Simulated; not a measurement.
Single-point calculation of Si3NH6F

Si3NH6F, multiplicity 7, SMILES F[SiH]1N[SiH2][SiH2]1, computed with UKS B3LYP-d3bj/6-31G.

Some settings of this run were made unusual or wrong on purpose. The geometry comes from this level: PBE0-D4/def2-TZVP.

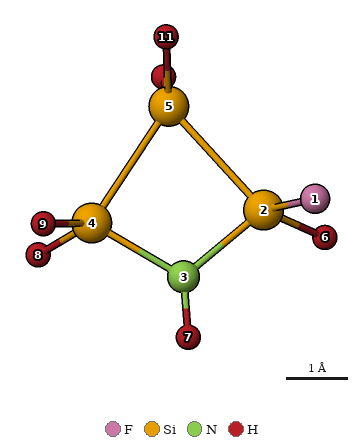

The input geometry (ball-and-stick view, seen at a tilt; atoms are numbered from 1 in the order of the input). Bond lengths as drawn: F–Si 1.61 Å, H–N 1.01 Å, H–Si 1.48 to 1.49 Å, N–Si 1.72 to 1.75 Å and Si–Si 2.34 to 2.35 Å.

## Input file
```yaml
crystal:
  periodic: [false, false, false]
  atoms:
    - {symbol: F, position_ang: [-1.550288, 1.242050, 1.763234]}
    - {symbol: Si, position_ang: [-1.291956, 0.476973, 0.376018]}
    - {symbol: N, position_ang: [-0.023874, 1.184802, -0.546252]}
    - {symbol: Si, position_ang: [1.333026, 0.082705, -0.601210]}
    - {symbol: Si, position_ang: [0.005695, -1.466191, 0.556758]}
    - {symbol: H, position_ang: [-2.609354, 0.517028, -0.308195]}
    - {symbol: H, position_ang: [-0.050040, 2.094151, -0.983877]}
    - {symbol: H, position_ang: [1.721704, -0.269105, -1.995485]}
    - {symbol: H, position_ang: [2.550818, 0.607144, 0.078310]}
    - {symbol: H, position_ang: [-0.447128, -2.639064, -0.235383]}
    - {symbol: H, position_ang: [0.426697, -1.887692, 1.916683]}
basis:
  gaussian: {orbitals: 6-31G}
magnetization: {spin_polarized: true, initial_magnetization: 6}
hamiltonian: {xc: {name: B3LYP}, dispersion: d3bj}
```

Launch command:
```bash
dft run in.yaml --threads 4 --pin off --events-out ev --progress --plain --max-ram 10444MiB
```

## Log
```
Functional definition: B3LYP
  name "B3LYP"
  cite "Stephens, Devlin, Chabalowski & Frisch, J. Phys. Chem. 98, 11623 (1994) doi:10.1021/j100096a001"
  cite "Becke, Phys. Rev. A 38, 3098 (1988) doi:10.1103/PhysRevA.38.3098"
  cite "Lee, Yang & Parr, Phys. Rev. B 37, 785 (1988) doi:10.1103/PhysRevB.37.785"
  cite "Vosko, Wilk & Nusair, Can. J. Phys. 58, 1200 (1980) doi:10.1139/p80-159"
  parameter a0 = 0.2
  parameter ax = 0.72
  parameter ac = 0.81
  exchange = (1 - a0 - ax)*slater_x + ax*b88_x + a0*exact_x
  correlation = (1 - ac)*vwn_rpa_c + ac*lyp_c
819 factors; integrals over basis functions are off by at most 2.1e-4 eV
mean field evaluation 1: about -27909.9407 eV, gradient 4.1e1 eV
mean field evaluation 2: about -27869.9317 eV, gradient 9.3e1 eV
mean field evaluation 4: about -27916.8696 eV, gradient 7.6e0 eV
mean field evaluation 8: about -27917.4204 eV, gradient 9.6e-1 eV
mean field evaluation 16: about -27917.4309 eV, gradient 2.4e-2 eV
mean field evaluation 32: about -27917.4311 eV, gradient 7.2e-5 eV
mean field -27917.43113932 eV, -1025.9466712556 hartree, gradient 1.2e-5 eV, S^2 12.005000; 4 other end points of the search recorded, 0 dependent functions left out
reference -27917.43145526 eV, -1025.9466828661 hartree; 35, 29 occupied and 34, 40 virtual orbitals, 819 factors
Total energy: -27917.99711982 eV, -1025.9674706551 hartree
```

## Outcome

```csv
quantity,value
outcome,converged
total energy,−27917.9971 eV
mean-field energy,−27917.4315 eV
dispersion energy,−0.5657 eV
⟨S²⟩,12.005
SCF solution under orbital rotations,stable
hardware,"4 threads of Arm Neoverse V2, 23 GiB of memory available, shared host"
wall time,3.8 s (CPU time 14 s)
peak memory,0.24 GiB
```

This input holds a deliberate fault: spin. The program still converged, but the numbers can't be taken as results for the intended system.
